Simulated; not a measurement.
# Lattice dynamics of Be2C (Fm-3m), part 2 of 2

Task: relax Be2C (Fm-3m), then find its harmonic phonons.

DFT LDA, scalar-relativistic, plane waves, PAW; PAW set soft_1.

So far. Step 4 (Tight relaxation): The forces vanish by symmetry and the pressure is 0.003 GPa, within the tolerances set. The cell now holds 6.48 Å³/atom. Step 5 (Linear response at the zone centre): Before it was imposed, the acoustic sum rule was missed by 4.0e-5 eV/Å² and the charge sum rule by 3.3e-4 e. Small misses are needed for a sound result but don't prove that mesh and cutoff are converged. The lowest optical mode is real, 675 cm⁻¹. The relaxed cell has a = 4.268 Å (conventional setting).

The database entry behind the starting cell differs from later determinations by our own check (0.1 to 0.3 % short, probably kX units), so it need not match the best structure at ambient conditions.

## (6) Response at finite wavevector

Stability and thermal properties need the whole zone. Linear response on a 4×4×4 q mesh gives force constants as far as a supercell of that size would, and the tensors from the zone-centre run are typed in so that the long-range dipole term is interpolated apart.

File input.yaml:

```yaml
crystal:
  lattice:
    - [0.0, 2.1338466419, 2.1338466419]
    - [2.1338466419, 0.0, 2.1338466419]
    - [2.1338466419, 2.1338466419, 0.0]
  atoms:
    - { symbol: Be, position: [0.25, 0.25, 0.25] }
    - { symbol: Be, position: [0.75, 0.75, 0.75] }
    - { symbol: C, position: [0.0, 0.0, 0.0] }
kpoints:
  mp_grid: { grid: [12, 12, 12] }
hamiltonian:
  xc: lda
  pseudopotentials: { kind: paw, paw: { folder: soft_1 }, xc_functional: pbe }
scf:
  occupations: { method: fixed }
output:
  eigenvalues: true
phonons:
  method: dfpt
  qmesh: [4, 4, 4]
  temperatures: { t_max: 1000, t_step: 50 }
  qpath:
    path:
      - [[0.0, 0.0, 0.0], [0.5, 0.0, 0.5], [0.625, 0.25, 0.625]]
      - [[0.375, 0.375, 0.75], [0.0, 0.0, 0.0], [0.5, 0.5, 0.5], [0.5, 0.25, 0.75], [0.5, 0.0, 0.5]]
    npoints: 10
  non_analytic_term:
    high_frequency_dielectric_tensor: [[6.8374, 0.0, 0.0], [0.0, 6.8374, 0.0], [0.0, 0.0, 6.8374]]
    born_effective_charges:
      - { species: Be, tensor: [[1.52, 0.0, 0.0], [0.0, 1.52, 0.0], [0.0, 0.0, 1.52]] }
      - { species: Be, tensor: [[1.52, 0.0, 0.0], [0.0, 1.52, 0.0], [0.0, 0.0, 1.52]] }
      - { species: C, tensor: [[-3.0401, 0.0, 0.0], [0.0, -3.0401, 0.0], [0.0, 0.0, -3.0401]] }
    source: "zone-centre run at this cell"
```

Command:

```console
> dft run input.yaml --threads 4 --pin off --max-ram 10240MiB --backend cpu --events-out ev --progress --plain --runs-dir out
```

Numbers of over 12 decimals in the logs are rounded to 6 here.

Output:

```text
Warning: phonons: the dynamical matrix that this run interpolates holds no multipole term above the dipole-dipole one, and a site of this crystal is no centre of inversion, so its interpolated transverse optical and acoustic branches and sound speeds can stay off near Gamma, and the density of states and the thermodynamics with them. What a run solves at a wave vector of phonons.qpoints, Gamma apart, where the deck admits one, is free of this, and under fd what a larger phonons.supercell samples
[...]
Crystal: 3 atoms, lattice volume = 19.432 Å³
Basis set: ecut = 420 eV, 339 PW (Γ), exchange–correlation on 48×48×48 points (8 copies of the dense FFT grid, shifted against one another)
Bands: 8, of which v1, the nominal top of the filled ones, is band 4 counted from 1 (3 counted from 0)
Symmetry: 48 space group operations
k-points: 72 of 1728
[...]
SCF iter   1: F=—  HF=-421.127049 eV  |F-HF|=—  |Δ(HF+E_count)|=         —  Δρ=9.77e-2  dr2=2.41e0  ethr=3.10e-3  ⟨swp⟩=4.8  Hψ=3836  notcnv=0  defer=50
[...]
SCF iter   8: F=-420.362094 eV  HF=-420.362094 eV  |F-HF|=1.14e-13  |Δ(HF+E_count)|=  4.95e-12  Δρ=7.30e-8  dr2=2.99e-13  ethr=1.00e-12  ⟨swp⟩=5.5  Hψ=2341  notcnv=0
SCF 1 converged in 8 iterations: F = -420.362094 eV  dr2 = 2.99e-13
[...]
DFPT response loops at q = (0, 0, 0) (fractional): preconditioner auto → none (the input reference at scf.mixing.eps_inf says where Resta's filter doesn't serve); β = 0.50; Broyden in place of MSR1
[...]
SCF converged after 8 iterations
Free energy (F): -420.362094 eV
[...]
Internal energy: -420.362094 eV  (E = F + TS)
E sigma→0 (E₀):  -420.362094 eV
Fermi energy:    9.864819 eV
[...]
--- Band table (eV; the first three rows and the last of 72) ---
[...]
--- Phonons (Γ-DFPT): 2 representative perturbations + reference (Σ response iterations 7) ---
  ASR residual: 4.342e-5 → 0.000e0 eV/Å²; symmetrization residual: 8.466e-8 eV/Å²
  ASR residual per site (eV/Å²): 2.62e-7 2.62e-7 4.34e-5
  Γ frequencies (cm⁻¹): 0.00 0.00 0.00 674.95 674.95 674.95 722.30 722.30 722.30
--- Phonons (arbitrary-q DFPT): 8 irreducible q on the 4×4×4 mesh ---
  q = [0.0000, 0.0000, 0.0000] (star 1, of the zone-centre solve; hermiticity 1.40e-8, symmetrization 2.94e-15): -0.00 0.00 0.00 674.95 674.95 674.95 722.30 722.30 722.30
  q = [0.0000, 0.0000, 0.2500] (star 8, 2 solved perturbations on 936 of 1728 k-point pairs; hermiticity 1.22e-8, symmetrization 9.72e-15): 304.62 304.62 449.14 671.93 671.93 694.09 694.09 722.18 946.76
[...]
q = [0.0000, 0.2500, 0.2500] (star 6, 4 solved perturbations in 1608 linear systems a pass and spin channel, the states on 510 of 1728 k-point pairs; hermiticity 9.94e-9, symmetrization 4.04e-15): 305.78 305.78 549.79 601.43 670.91 670.91 731.66 731.66 984.52
[...]
sum rule: each row above includes the acoustic sum rule's correction from the zone centre's row sums; it moved no ω² by more than (0.99 cm⁻¹)²
  mesh force constants: q→R imaginary residual 3.72e-18; ASR residual 4.342e-5 → 0.000e0 eV/Å²; symmetrization residual 1.776e-14 eV/Å²
  interpolated dispersion: 63 rows × 9 modes
  density of states and harmonic sums: on the 28×28×28 q-mesh, interpolated from the force constants of a 4×4×4 supercell (with the dipole–dipole term of supplied tensors)
  largest difference from the sums on the solved wave vectors: F 6.56e-3 eV, S 1.07e-5 and C_V 3.93e-6 eV/K
  zero-point energy: 0.357042 eV/cell   skipped modes (ω ≤ 0): 3   left out of the sums: 1.52e-5 of the cell's modes: C_V's classical limit lies that fraction below 3 k_B per atom; for a crystal, a wire or a layer, F and S can be off by more, and a phonons.interpolated_qmesh denser along its periods is the remedy for the sampling
```

Wall time 43 s (4 threads of Intel Xeon Platinum 8488C (Sapphire Rapids), shared host); peak memory 1.1 GiB; 2.6 min of CPU time.

Numbers from this step:

```
sum-rule residual before enforcement                    : 4.34e-5 eV/Å²
lowest frequency on the path                            : 0 cm⁻¹
highest frequency on the path or at a solved wavevector : 990.5 cm⁻¹
mean frequency                                          : 640 cm⁻¹
Debye temperature (second moment)                       : 1228 K
logarithmic mean frequency                              : 615 cm⁻¹
lowest mode on the q mesh (acoustic modes at Γ apart)   : 304.6 cm⁻¹
zero-point energy per atom                              : 119.0 meV
heat capacity at 300 K                                  : 12.26 J/(mol atoms K)
vibrational entropy at 300 K                            : 6.049 J/(mol atoms K)
```

Frequencies (cm⁻¹) solved at each irreducible wavevector; negative means imaginary. Frequencies by wavevector, by row:

| q in reciprocal lattice units | star | mode 1 | mode 2 | mode 3 | mode 4 | mode 5 | mode 6 | mode 7 | mode 8 | mode 9 |
| --- | --- | --- | --- | --- | --- | --- | --- | --- | --- | --- |
| 0 0 0 | 1 | 0 | 0 | 0 | 675 | 675 | 675 | 722.3 | 722.3 | 722.3 |
| 0 0 0.25 | 8 | 304.6 | 304.6 | 449.1 | 671.9 | 671.9 | 694.1 | 694.1 | 722.2 | 946.8 |
| 0 0 -0.5 | 4 | 431.8 | 431.8 | 627.4 | 627.4 | 652.8 | 701.6 | 701.6 | 817.5 | 821.5 |
| 0 0.25 0.25 | 6 | 305.8 | 305.8 | 549.8 | 601.4 | 670.9 | 670.9 | 731.7 | 731.7 | 984.5 |
| 0 0.25 -0.5 | 24 | 431.1 | 473.2 | 513.7 | 623.5 | 678.3 | 735.7 | 737 | 759.7 | 912.7 |
| 0 0.25 -0.25 | 12 | 394.6 | 490.7 | 563.7 | 614.8 | 634.4 | 717.6 | 718.7 | 764.3 | 903.7 |
| 0 -0.5 -0.5 | 3 | 427.4 | 427.4 | 446.7 | 627.5 | 627.5 | 756.7 | 756.7 | 803.2 | 978.1 |
| 0.25 -0.5 -0.25 | 6 | 411.9 | 467.7 | 601.6 | 601.6 | 675 | 751 | 751 | 831.8 | 845.9 |

Interpolated from a 4×4×4 q mesh, with the LO-TO term (at Γ the limit along the path; where Γ stands inside the path, tables give the limit on arrival). Phonon branches along the path, in cm⁻¹:

| point | branch 1 | branch 2 | branch 3 | branch 4 | branch 5 | branch 6 | branch 7 | branch 8 | branch 9 |
| --- | --- | --- | --- | --- | --- | --- | --- | --- | --- |
| Γ | 0 | 0 | 0 | 675 | 675 | 722 | 722 | 722 | 965 |
| X | 427 | 427 | 447 | 628 | 628 | 757 | 757 | 803 | 978 |
| U | 433 | 472 | 512 | 595 | 725 | 738 | 747 | 781 | 905 |
| jump to K | 433 | 472 | 512 | 595 | 725 | 738 | 747 | 781 | 905 |
| Γ | 0 | 0 | 0 | 675 | 675 | 722 | 722 | 722 | 965 |
| L | 432 | 432 | 627 | 627 | 653 | 702 | 702 | 818 | 822 |
| W | 412 | 468 | 602 | 602 | 675 | 751 | 751 | 832 | 846 |
| X | 427 | 427 | 447 | 628 | 628 | 757 | 757 | 803 | 978 |

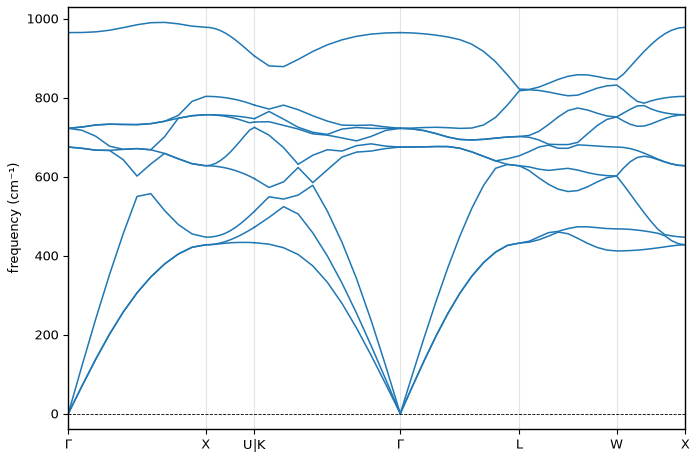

Phonon branches along the path.

The phonon density of states has structure finer than the step of the table below, so its rows give means over 100 cm⁻¹, whole bins alone (the curve runs from 5 to 995 cm⁻¹). Peaks (cm⁻¹: height): 425.0: 0.0224, 475.0: 0.0197, 565.0: 0.0144, 665.0: 0.0413, 725.0: 0.0395, 955.0: 0.00924.

Tetrahedra on a 28×28×28 mesh, mean over bins of 10 cm-1. Interpolated from a 4×4×4 q mesh. Table of phonon density of states by wavenumber; means over each step:

| wavenumber (cm⁻¹) | phonon density of states (1/cm⁻¹/cell) |
| --- | --- |
| 100 | 1.9e-4 |
| 200 | 8.5e-4 |
| 300 | 0.00262 |
| 400 | 0.0112 |
| 500 | 0.0110 |
| 600 | 0.0136 |
| 700 | 0.0307 |
| 800 | 0.0101 |
| 900 | 0.00736 |

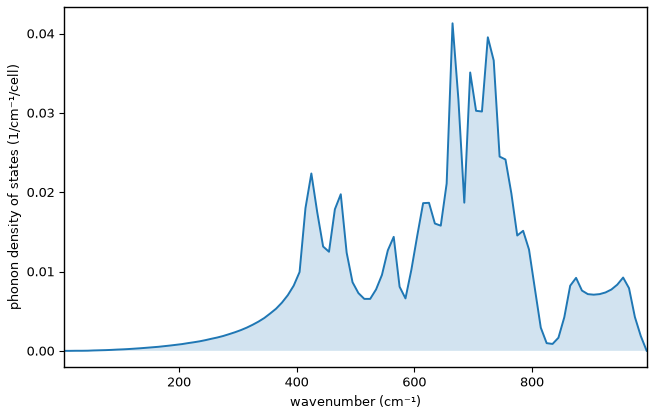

Phonon density of states, plotted against wavenumber.

The partial phonon density of states has structure finer than the step of the table below, so its rows give means over 50 cm⁻¹, whole bins alone (the curve runs from -10 to 1030 cm⁻¹). Peaks (cm⁻¹: height): Be 421.9: 0.0174, 467.7: 0.0154, 559.3: 0.0101, 670.6: 0.0172, 729.5: 0.0252, 873.5: 0.00635; C 435.0: 0.00305, 670.6: 0.0186, 952.0: 0.00366.

Phonopy on the run's constants, 21x21x21 mesh, Gaussian sigma 7.4 cm-1. Interpolated from a 4×4×4 q mesh. The partial phonon density of states by wavenumber; means over each step; values in 1/cm⁻¹/cell:

| wavenumber (cm⁻¹) | Be | C |
| --- | --- | --- |
| 50 | 3.3e-5 | 2.3e-5 |
| 100 | 1.2e-4 | 7.7e-5 |
| 150 | 2.5e-4 | 1.6e-4 |
| 200 | 5.0e-4 | 3.0e-4 |
| 250 | 9.5e-4 | 5.3e-4 |
| 300 | 0.00172 | 8.5e-4 |
| 350 | 0.00320 | 0.00129 |
| 400 | 0.00932 | 0.00200 |
| 450 | 0.0136 | 0.00269 |
| 500 | 0.00825 | 0.00149 |
| 550 | 0.00826 | 0.00180 |
| 600 | 0.00945 | 0.00333 |
| 650 | 0.0127 | 0.0108 |
| 700 | 0.0165 | 0.0141 |
| 750 | 0.0167 | 0.00955 |
| 800 | 0.00503 | 0.00433 |
| 850 | 0.00314 | 9.8e-4 |
| 900 | 0.00508 | 0.00232 |
| 950 | 0.00459 | 0.00304 |
| 1000 | 6.5e-4 | 3.3e-4 |

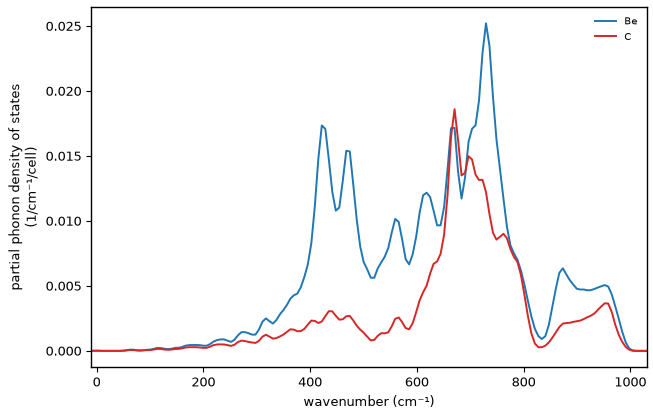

Partial phonon density of states against wavenumber.

Harmonic thermodynamic functions per atom, from the density of states. Interpolated from a 4×4×4 q mesh. Thermodynamic functions, by row:

| T (K) | F_vib (meV/atom) | S (J/mol-atom/K) | C_V (J/mol-atom/K) |
| --- | --- | --- | --- |
| 0 | 119 | 0 | 0 |
| 50 | 119 | 0.018 | 0.062 |
| 100 | 119 | 0.23 | 0.862 |
| 200 | 117.9 | 2.303 | 6.338 |
| 300 | 113.6 | 6.049 | 12.26 |
| 400 | 105.2 | 10.17 | 16.28 |
| 500 | 92.59 | 14.1 | 18.81 |
| 600 | 76.09 | 17.68 | 20.43 |
| 700 | 56.06 | 20.91 | 21.5 |
| 800 | 32.85 | 23.84 | 22.24 |
| 900 | 6.75 | 26.49 | 22.77 |
| 1000 | -21.98 | 28.91 | 23.16 |

Harmonic mean-square displacement, third of the trace. Interpolated from a 4×4×4 q mesh. Mean square displacements, by row:

| T (K) | Be1 U_eq (Å²) | Be2 U_eq (Å²) | C3 U_eq (Å²) |
| --- | --- | --- | --- |
| 0 | 0.00329 | 0.00329 | 0.00227 |
| 100 | 0.00334 | 0.00334 | 0.00231 |
| 300 | 0.0041 | 0.0041 | 0.00279 |
| 600 | 0.0063 | 0.0063 | 0.00419 |

Symmetry leaves 8 wavevectors to solve. The lowest mode among them, the acoustic zeros apart, lies at q = (0, 0, 0.25) and is real, 305 cm⁻¹.

## (7) Isotope substitution

An isotope changes the mass and not the force constants, so no new electronic calculation is needed; the shifts show which modes move this element.

The same force constants with the mass of C changed from 12.011 to 13.003 u (phonopy, no LO-TO term). Both lists are sorted by frequency; levels can cross, so a row need not hold one and the same mode. Modes under 3 cm⁻¹ are left out. Isotope shifts, by row:

| q | rank | natural mass (cm⁻¹) | changed mass (cm⁻¹) |
| --- | --- | --- | --- |
| 0 0 0 | 4 | 675 | 659.3 |
| 0 0 0 | 5 | 675 | 659.3 |
| 0 0 0 | 6 | 675 | 659.3 |
| 0 0 0 | 7 | 722.3 | 722.3 |
| 0 0 0 | 8 | 722.3 | 722.3 |
| 0 0 0 | 9 | 722.3 | 722.3 |
| 0 0 0.25 | 1 | 304.6 | 299.5 |
| 0 0 0.25 | 2 | 304.6 | 299.5 |
| 0 0 0.25 | 3 | 449.1 | 442.5 |
| 0 0 0.25 | 4 | 671.9 | 664.5 |
| 0 0 0.25 | 5 | 671.9 | 664.5 |
| 0 0 0.25 | 6 | 694.1 | 686.1 |
| 0 0 0.25 | 7 | 694.1 | 686.1 |
| 0 0 0.25 | 8 | 722.2 | 719.4 |
| 0 0 0.25 | 9 | 946.8 | 927.1 |
| 0 0 -0.5 | 1 | 431.8 | 423.1 |
| 0 0 -0.5 | 2 | 431.8 | 423.1 |
| 0 0 -0.5 | 3 | 627.4 | 627.4 |
| 0 0 -0.5 | 4 | 627.4 | 627.4 |
| 0 0 -0.5 | 5 | 652.8 | 650.7 |
| 0 0 -0.5 | 6 | 701.6 | 688.2 |
| 0 0 -0.5 | 7 | 701.6 | 688.2 |
| 0 0 -0.5 | 8 | 817.5 | 792 |
| 0 0 -0.5 | 9 | 821.5 | 817.5 |
| 0 0.25 0.25 | 1 | 305.8 | 302.7 |
| 0 0.25 0.25 | 2 | 305.8 | 302.7 |
| 0 0.25 0.25 | 3 | 549.8 | 537.8 |
| 0 0.25 0.25 | 4 | 601.4 | 601.4 |
| 0 0.25 0.25 | 5 | 670.9 | 653.1 |
| 0 0.25 0.25 | 6 | 670.9 | 653.1 |
| 0 0.25 0.25 | 7 | 731.7 | 729.8 |
| 0 0.25 0.25 | 8 | 731.7 | 729.8 |
| 0 0.25 0.25 | 9 | 984.5 | 967.4 |

A mode of this element alone would shift by -3.89 %. The highest zone-centre frequency without the field goes from 722.3 to 722.3 cm⁻¹ (+0.0 %). The product of the frequency ratios over all optical modes at Γ is 0.932; the product rule, (m/m′)^(3k/2) (M′/M)^(3/2) with k = 1 such atoms and M the mass of the cell, gives 0.932.

## (8) Results

```yaml
space_group_after_relaxation_within_0p01_a: Fm-3m
volume_per_atom: 6.48 Å³
gap_on_the_k_mesh: 1.21 eV
highest_optical_mode_at_the_zone_centre_no_lo_to_term: 722 cm⁻¹
top_of_the_zone_centre_spectrum_with_the_field: 965 cm⁻¹
lowest_optical_zone_centre_mode: 675 cm⁻¹
mean_high_frequency_dielectric_constant: 6.84
mean_static_dielectric_constant: 14.0
largest_born_charge_third_of_the_trace: -3.04 e
lowest_mode_on_the_q_mesh_acoustic_modes_at_gamma_apart: 305 cm⁻¹
highest_frequency_on_the_path_or_at_a_solved_wavevector: 990 cm⁻¹
zero_point_energy_per_atom: 119 meV
heat_capacity_at_300_k: 12.3 J/(mol atoms K)
vibrational_entropy_at_300_k: 6.05 J/(mol atoms K)
debye_temperature_second_moment: 1228 K
imaginary_modes_on_the_4x4x4_q_mesh: none
```

In words: The structure is a minimum as far as tested: no mode is imaginary at the 8 irreducible wavevectors of the 4×4×4 mesh, and the softest away from the acoustic zeros lies at 305 cm⁻¹. Without the field, the optical modes at Γ span 675 to 722 cm⁻¹. The highest mode in this list at Γ, 722.3 cm⁻¹, is mostly motion of Be (100 % of the kinetic energy). With the macroscopic field of the longitudinal modes the top of the zone-centre spectrum lies at 965 cm⁻¹, against 722 cm⁻¹ without it. Lattice motion raises the mean dielectric constant from 6.837 to 13.96. The strongest infrared line is at 675 cm⁻¹. Averaged over orientations, the strongest Raman line at 532 nm and 300 K is at 722 cm⁻¹. The tensors are the static, non-resonant ones, while 532 nm light (2.33 eV) lies above the computed gap. The program warns that the interpolation holds no quadrupole term, so branches close to Γ can be off in this crystal. The PAW files were made for PBE and serve the other functionals too. These are harmonic frequencies at zero temperature: anharmonic shifts, linewidths and thermal expansion are left out.

[Logs are printed without paths, hosts, clocks, repeated set-up lines and the standing remarks that a program may print on its own settings, such as how far it seeks lower states.]

[Hosts, paths, dates, database ids (printed as entryN), source tags and the programs' standing remarks are cut or masked in the printed files.]
